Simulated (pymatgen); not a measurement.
# BaGe: X-ray and neutron lines compared

BaGe in the orthorhombic space group Cmcm, a = 5.057 Å, b = 11.942 Å and c = 4.299 Å. Both patterns were computed from this one structure by kinematic theory, for Cu Kα₁ radiation (1.5406 Å) and neutrons of 1.494 Å (nuclear scattering alone). The axis Q = 4π sin θ/λ doesn’t depend on the wavelength, so lines of the same planes stand at the same place.

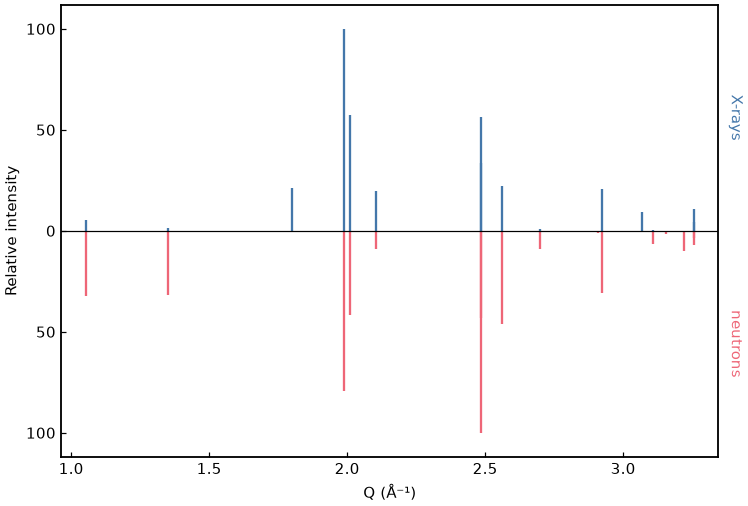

In the range that both cover, (111) (d = 3.159 Å) is the strongest line with X-rays and (131) (d = 2.529 Å) with neutrons. (131) goes from 56 % with X-rays to 100 % with neutrons. X-rays scatter from electrons, so Ba with 56 of them outweighs Ge with 32, and the atoms' scattering falls off towards high Q. Neutrons scatter from nuclei, without such a fall-off, and with scattering lengths that have nothing to do with the number of electrons: 5.1 fm for Ba and 8.2 fm for Ge. The X-ray pattern was computed with B factors of 0.3 to 0.4 Å², the neutron pattern with B factors of 1.2 to 1.4 Å². Both patterns are scaled to their strongest line in the range shown; lines under about 0.5 % are missing.

Run times and hardware (pymatgen, BaGe), all on 1 thread of Intel Xeon Platinum 8488C (Sapphire Rapids), shared host:

| run | wall time |
| --- | --- |
| X-ray powder pattern | 2 s |
| neutron powder pattern | 2.1 s |
